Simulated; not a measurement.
# C2H2F2O: geometry relaxation (part 1 of 2)

System: C2H2F2O.
Method: RKS PBE-D4/def2-SVP.

Figures and captions count atoms from 1; the log counts them from 0 in places.

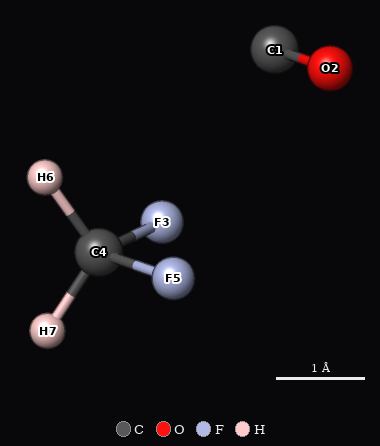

*The structure as given in the input (ball-and-stick view, seen at a tilt; atoms are numbered from 1 in the order of the input).*

Bond lengths as drawn: C–F 1.34 to 1.35 Å, C–H 1.10 Å and C–O 1.13 Å.

**The input**
```yaml
crystal:
  periodic: [false, false, false]
  atoms:
    - {symbol: C, position_ang: [0.015000, 0.424600, -2.189300]}
    - {symbol: O, position_ang: [0.021600, -0.486400, -2.853300]}
    - {symbol: F, position_ang: [-1.010200, 0.826200, 0.842900]}
    - {symbol: C, position_ang: [0.048000, 0.027500, 1.056200]}
    - {symbol: F, position_ang: [-0.076400, -1.053500, 0.263500]}
    - {symbol: H, position_ang: [0.964100, 0.565200, 0.775800]}
    - {symbol: H, position_ang: [0.038000, -0.303500, 2.104100]}
basis:
  gaussian: {orbitals: def2-SVP}
hamiltonian: {xc: pbe, dispersion: d4}
relax: {f_tol: 0.03, max_steps: 250}
```

Run on 4 threads of Intel Xeon @ 2.90GHz, 15 GiB of memory available, shared host.

Launch command:
```bash
dft run in.yaml --threads 4 --pin off --events-out ev --progress --plain --max-ram 9574MiB
```

**Log**
```
Functional definition: PBE
  name "PBE"
  cite "Perdew, Burke & Ernzerhof, Phys. Rev. Lett. 77, 3865 (1996) doi:10.1103/PhysRevLett.77.3865"
  parent pbe
  parameter kappa = 0.804
  parameter beta = 0.06672455060314922
  exchange = pbe_x(kappa = kappa, mu = beta*pi^2/3)
  correlation = pbe_c(beta = beta)
871 factors; their error is unknown
mean field evaluation 1: about -9566.2729 eV, gradient 3.9e1 eV
mean field evaluation 2: about -9560.4252 eV, gradient 7.1e1 eV
mean field evaluation 4: about -9569.0862 eV, gradient 3.5e0 eV
mean field evaluation 8: about -9569.0618 eV, gradient 1.7e-1 eV
mean field -9569.06180016 eV, -351.6565350128 hartree, gradient 6.5e-5 eV, S^2 0.000000; 0 other end points of the search recorded, 0 dependent functions left out
the calculation of the forces begins
reference -9569.06182192 eV, -351.6565358127 hartree; 20, 20 occupied and 60, 60 virtual orbitals, 871 factors
relax step   1: F+E_penalty+E_count = -9569.14193834 eV  Δ(F+E_penalty+E_count) = +0.000e0 eV  max|allowed force component| = 1.417e0 eV/Å  Δτ_max = 0.0000 Å  (26 SCF iters, accepted)
these checks for a lower state are left out or cut short: starts, cluster_reference, orbital_swaps, neighbouring_geometries, increment
871 factors; their error is unknown
mean field evaluation 16: about -9567.6177 eV, gradient 1.9e1 eV
mean field -9569.04124267 eV, -351.6557795392 hartree, gradient 1.9e-5 eV, S^2 0.000000; 0 other end points of the search recorded, 0 dependent functions left out
[... from here on the field's lines of each further geometry are left out, up to the last ...]
relax step   2: F+E_penalty+E_count = -9569.11775330 eV  Δ(F+E_penalty+E_count) = +2.419e-2 eV  max|allowed force component| = 2.828e0 eV/Å  Δτ_max = 0.1931 Å  (33 SCF iters, rejected (line search))
relax step   3: F+E_penalty+E_count = -9569.18355878 eV  Δ(F+E_penalty+E_count) = -4.162e-2 eV  max|allowed force component| = 7.540e-1 eV/Å  Δτ_max = 0.0941 Å  (34 SCF iters, accepted)
relax step   4: F+E_penalty+E_count = -9569.19003743 eV  Δ(F+E_penalty+E_count) = -6.479e-3 eV  max|allowed force component| = 3.122e-1 eV/Å  Δτ_max = 0.0419 Å  (29 SCF iters, accepted)
relax step   5: F+E_penalty+E_count = -9569.19213959 eV  Δ(F+E_penalty+E_count) = -2.102e-3 eV  max|allowed force component| = 1.014e-1 eV/Å  Δτ_max = 0.0308 Å  (29 SCF iters, accepted)
relax step   6: F+E_penalty+E_count = -9569.09040194 eV  Δ(F+E_penalty+E_count) = +1.017e-1 eV  max|allowed force component| = 3.176e0 eV/Å  Δτ_max = 0.1786 Å  (34 SCF iters, rejected (line search))
relax step   7: F+E_penalty+E_count = -9569.19645824 eV  Δ(F+E_penalty+E_count) = -4.319e-3 eV  max|allowed force component| = 7.557e-2 eV/Å  Δτ_max = 0.0765 Å  (36 SCF iters, accepted)
relax step   8: F+E_penalty+E_count = -9569.17394946 eV  Δ(F+E_penalty+E_count) = +2.251e-2 eV  max|allowed force component| = 1.682e0 eV/Å  Δτ_max = 0.0977 Å  (34 SCF iters, rejected (line search))
relax step   9: F+E_penalty+E_count = -9569.19866123 eV  Δ(F+E_penalty+E_count) = -2.203e-3 eV  max|allowed force component| = 1.058e-1 eV/Å  Δτ_max = 0.0489 Å  (29 SCF iters, accepted)
relax step  10: F+E_penalty+E_count = -9569.20018380 eV  Δ(F+E_penalty+E_count) = -1.523e-3 eV  max|allowed force component| = 2.954e-1 eV/Å  Δτ_max = 0.0496 Å  (29 SCF iters, accepted)
relax step  11: F+E_penalty+E_count = -9569.20392608 eV  Δ(F+E_penalty+E_count) = -3.742e-3 eV  max|allowed force component| = 5.683e-2 eV/Å  Δτ_max = 0.0750 Å  (30 SCF iters, accepted)
relax step  12: F+E_penalty+E_count = -9569.20441428 eV  Δ(F+E_penalty+E_count) = -4.882e-4 eV  max|allowed force component| = 4.166e-2 eV/Å  Δτ_max = 0.0155 Å  (30 SCF iters, accepted)
relax step  13: F+E_penalty+E_count = -9569.18052104 eV  Δ(F+E_penalty+E_count) = +2.389e-2 eV  max|allowed force component| = 1.537e0 eV/Å  Δτ_max = 0.1637 Å  (34 SCF iters, rejected (line search))
relax step  14: F+E_penalty+E_count = -9569.20588192 eV  Δ(F+E_penalty+E_count) = -1.468e-3 eV  max|allowed force component| = 6.866e-2 eV/Å  Δτ_max = 0.0412 Å  (29 SCF iters, accepted)
relax step  15: F+E_penalty+E_count = -9569.20690113 eV  Δ(F+E_penalty+E_count) = -1.019e-3 eV  max|allowed force component| = 3.565e-1 eV/Å  Δτ_max = 0.0817 Å  (29 SCF iters, accepted)
relax step  16: F+E_penalty+E_count = -9569.19651623 eV  Δ(F+E_penalty+E_count) = +1.038e-2 eV  max|allowed force component| = 1.085e0 eV/Å  Δτ_max = 0.0923 Å  (35 SCF iters, rejected (line search))
relax step  17: F+E_penalty+E_count = -9569.20926907 eV  Δ(F+E_penalty+E_count) = -2.368e-3 eV  max|allowed force component| = 1.622e-1 eV/Å  Δτ_max = 0.0450 Å  (29 SCF iters, accepted)
relax step  18: F+E_penalty+E_count = -9569.20943535 eV  Δ(F+E_penalty+E_count) = -1.663e-4 eV  max|allowed force component| = 1.389e-1 eV/Å  Δτ_max = 0.0060 Å  (31 SCF iters, accepted)
relax step  19: F+E_penalty+E_count = -9569.21031077 eV  Δ(F+E_penalty+E_count) = -8.754e-4 eV  max|allowed force component| = 3.087e-3 eV/Å  Δτ_max = 0.0388 Å  (29 SCF iters, accepted)
relax step  20: F+E_penalty+E_count = -9569.21029685 eV  Δ(F+E_penalty+E_count) = +1.392e-5 eV  max|allowed force component| = 1.330e-1 eV/Å  Δτ_max = 0.0520 Å  (30 SCF iters, rejected (line search))
the calculation of the forces begins
reference -9569.12981647 eV, -351.6590345660 hartree; 20, 20 occupied and 60, 60 virtual orbitals, 871 factors
relax step  21: F+E_penalty+E_count = -9569.21046643 eV  Δ(F+E_penalty+E_count) = -1.557e-4 eV  max|allowed force component| = 1.373e-2 eV/Å  Δτ_max = 0.0259 Å  (29 SCF iters, accepted)
```

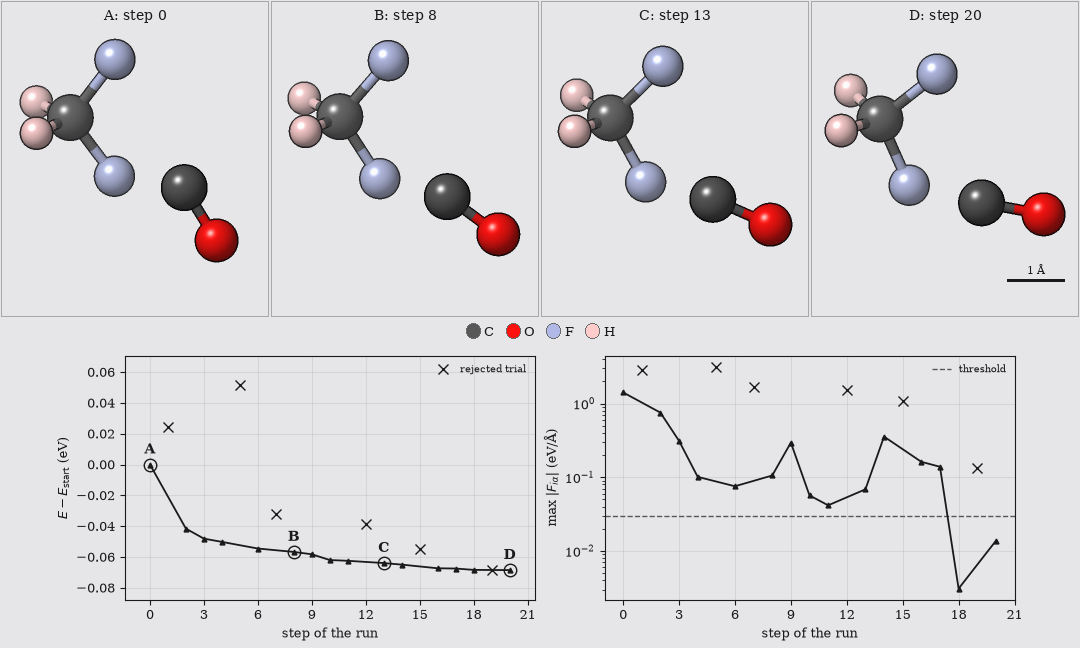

*Frames of the relaxation (ball-and-stick view, seen at a tilt) above the curves, on which the letters mark them (the first geometry is step 0 here and step 1 in the log).*

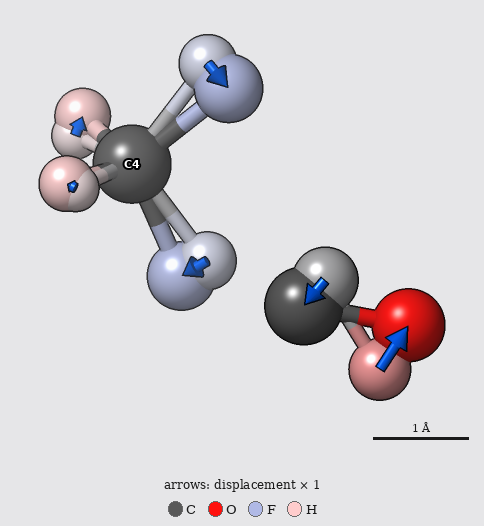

*Start (faint) and end (solid) with the displacements as blue arrows, at true length (ball-and-stick view, seen at a tilt). The two geometries are laid on each other by the best rigid fit.*

The energy falls by 0.069 eV in 20 geometry steps. The largest force component goes from 1.4 to 0.014 eV/Å. The line search rejected the trial steps at points 1, 5, 7, 12, 15, 19 (counted from 0) and went back. The largest move after the best rigid fit is that of O2, 0.55 Å. By element the largest moves are O 0.55 Å, F 0.35 Å, C 0.35 Å, H 0.22 Å. Among the contacts that change: F3–C4 1.343 → 1.362 Å, C4–F5 1.346 → 1.362 Å, C4–H6 1.099 → 1.114 Å, C1–O2 1.127 → 1.142 Å. (Atoms are counted from 1 in the order of the input.)

```
871 factors; their error is unknown
mean field -9569.12979483 eV, -351.6590337708 hartree, gradient 1.9e-5 eV, S^2 0.000000; 1 other end points of the search recorded, 0 dependent functions left out
the calculation of the forces begins
reference -9569.12981647 eV, -351.6590345660 hartree; 20, 20 occupied and 60, 60 virtual orbitals, 871 factors
Total energy: -9569.21048807 eV, -351.6619991926 hartree
Atom 0 at     0.340643     0.283654    -2.178238 Å, force    -0.013729    -0.007821    -0.009400 eV/Å
Atom 1 at    -0.446741    -0.198690    -2.849535 Å, force     0.012671     0.008686     0.011130 eV/Å
Atom 2 at    -0.993181     0.680949     0.519557 Å, force     0.005109    -0.001227     0.000192 eV/Å
Atom 3 at     0.062381     0.006458     1.054320 Å, force    -0.005904     0.003420     0.000097 eV/Å
Atom 4 at     0.173867    -1.202614     0.437012 Å, force     0.002631    -0.001718     0.001292 eV/Å
Atom 5 at     0.993506     0.591167     0.877279 Å, force    -0.000580    -0.001077    -0.001647 eV/Å
Atom 6 at    -0.130374    -0.160824     2.139506 Å, force    -0.000197    -0.000263    -0.001664 eV/Å
Dipole moment:     0.154454     0.083247     0.258724 e Å
```

**Trajectory as extended XYZ (Å, eV, eV/Å), 21 frames, from step=1 to step=21**
```
7
Properties=species:S:1:pos:R:3:forces:R:3 step=1 energy=-9569.14194
C     0.0150    0.4246   -2.1893    0.0339   1.4173   1.0102
O     0.0216   -0.4864   -2.8533   -0.0212  -1.4103  -1.0716
F    -1.0102    0.8262    0.8429   -0.5774   0.5669  -0.0043
C     0.0480    0.0275    1.0562   -0.1066   0.1015  -0.0376
F    -0.0764   -1.0535    0.2635    0.0548  -0.8097  -0.4306
H     0.9641    0.5652    0.7758    0.4936   0.2579  -0.0052
H     0.0380   -0.3035    2.1041    0.1229  -0.1236   0.5391
7
Properties=species:S:1:pos:R:3:forces:R:3 step=2 energy=-9569.11775 accepted=F
C     0.1738    0.3997   -2.2552   -0.8559  -2.8283  -2.3888
O    -0.0949   -0.4675   -3.0062    0.8517   2.8154   2.4128
F    -1.0555    0.8065    0.8935   -0.1935   0.1737  -0.0292
C     0.0340    0.0303    1.0937    0.0380   0.0396   0.0797
F    -0.0635   -1.0766    0.3132    0.0271  -0.2395  -0.1770
H     0.9436    0.5968    0.8033    0.1128   0.0683  -0.0303
H     0.0626   -0.2891    2.1575    0.0198  -0.0291   0.1328
7
Properties=species:S:1:pos:R:3:forces:R:3 step=3 energy=-9569.18356
C     0.0955    0.4046   -2.1887   -0.0805  -0.7523  -0.6319
O    -0.0383   -0.4696   -2.9239    0.0872   0.7540   0.6007
F    -1.0392    0.8220    0.8570   -0.1478   0.1261  -0.0089
C     0.0380    0.0290    1.0646    0.0294   0.0646   0.0729
F    -0.0684   -1.0759    0.2802    0.0132  -0.2199  -0.1154
H     0.9590    0.5827    0.7818    0.0838   0.0540  -0.0161
H     0.0535   -0.2926    2.1291    0.0147  -0.0265   0.0988
7
Properties=species:S:1:pos:R:3:forces:R:3 step=4 energy=-9569.19004
C     0.1143    0.3959   -2.2252   -0.0326  -0.3122  -0.2447
O    -0.0606   -0.4681   -2.9558    0.0369   0.3115   0.2381
F    -1.0414    0.8217    0.8664   -0.0855   0.0715   0.0118
C     0.0384    0.0306    1.0807    0.0101   0.0465  -0.0513
F    -0.0561   -1.0717    0.2859    0.0118  -0.1338  -0.0468
H     0.9596    0.5898    0.8042    0.0467   0.0328   0.0193
H     0.0459   -0.2981    2.1436    0.0125  -0.0163   0.0736
7
Properties=species:S:1:pos:R:3:forces:R:3 step=5 energy=-9569.19214
C     0.1222    0.3774   -2.2224    0.0303  -0.0027   0.0065
O    -0.0708   -0.4536   -2.9809   -0.0244   0.0058  -0.0089
F    -1.0430    0.8201    0.8660   -0.0601   0.0543   0.0096
C     0.0389    0.0323    1.0851   -0.0127   0.0144  -0.0527
F    -0.0503   -1.0736    0.2930    0.0100  -0.1014  -0.0311
H     0.9599    0.5925    0.8102    0.0421   0.0360   0.0155
H     0.0432   -0.2950    2.1489    0.0148  -0.0064   0.0611
```
